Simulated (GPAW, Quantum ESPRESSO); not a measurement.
The C K edge of atom 2 in HfC (Fm-3m), with 6 Hf at 2.32 Å (octahedral, site symmetry m-3m), was computed in 2 ways: excited-electron core hole (neutral cell) and no core hole. Program and functional: Quantum ESPRESSO XSpectra, PBE, without spin-orbit coupling, Lorentzian half width 0.3 eV up to 4 eV, rising linearly to 2.5 eV at 25 eV; cells of 2 and 12 atoms (the run without a hole in the smaller).

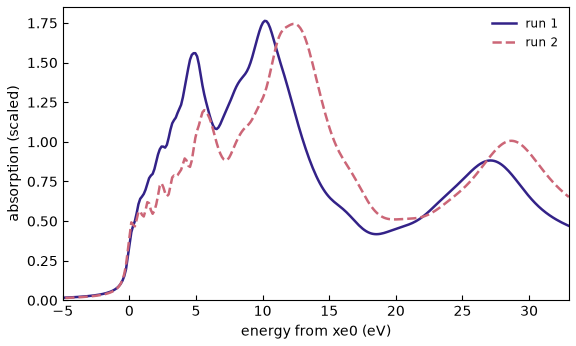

Each run is counted from its own lowest empty level or Fermi level and scaled to a mean of 1 over its first 20 eV.

The database entry behind the starting cell differs from later determinations by our own check (about 0.2 % long), so it need not match the best structure at ambient conditions.

**Question.** Which run is which?

Run 1: excited-electron core hole (neutral cell) (area from −2 to 6 eV 6.5, main maxima 5.0 eV (1.56) and 10.2 eV (1.76)). Run 2: no core hole (area from −2 to 6 eV 4.8, main maxima 1.3 eV (0.62), 2.4 eV (0.74), 4.2 eV (0.90), 5.6 eV (1.20) and 12.4 eV (1.74)). With each curve scaled to its own mean, the area from −2 to 6 eV with the hole is 6.5 against 4.8, and the centre of weight from −1 to 20 eV moves by -1.3 eV: the hole pulls the absorber's empty states down.

Wall times in the study that this comes from, which may hold more runs than are used here (PBE, HfC, cutoff 46 Ry), on shared hosts:

| program | run | atoms | k-mesh | core hole | hardware | wall time |
| --- | --- | --- | --- | --- | --- | --- |
| Quantum ESPRESSO's pw.x | SCF | 2 | 10×10×10 | – | 4 MPI ranks of Arm Neoverse V2 | 6.1 s |
| Quantum ESPRESSO's xspectra.x | a stored spectrum broadened anew | 2 | 11×11×11 | – | 1 thread of Arm Neoverse V2 | 10 s |
| Quantum ESPRESSO's pw.x | SCF | 12 | 5×6×6 | XCH | 4 MPI ranks of Arm Neoverse V2 | 2.2 min |
| Quantum ESPRESSO's xspectra.x | a stored spectrum broadened anew | 12 | 6×6×6 | XCH | 1 thread of Arm Neoverse V2 | 6.1 s |

Each time is that of one step. Some steps read the files of earlier runs, which need not all be listed here.

[Hosts, paths, dates, database ids (printed as entryN), source tags and the programs' standing remarks are cut or masked in the printed files.]

[Lists of maxima count a maximum above −3 eV only where it reaches 4 % of the highest in the window and stands out from its surroundings by 2 % of it (1.5 % where it reaches 55 %); shoulders and weaker maxima are passed over, and of the rest the first, up to two pre-edge ones and the few strongest are named.]

[This study's Quantum ESPRESSO runs used version 7.5.]
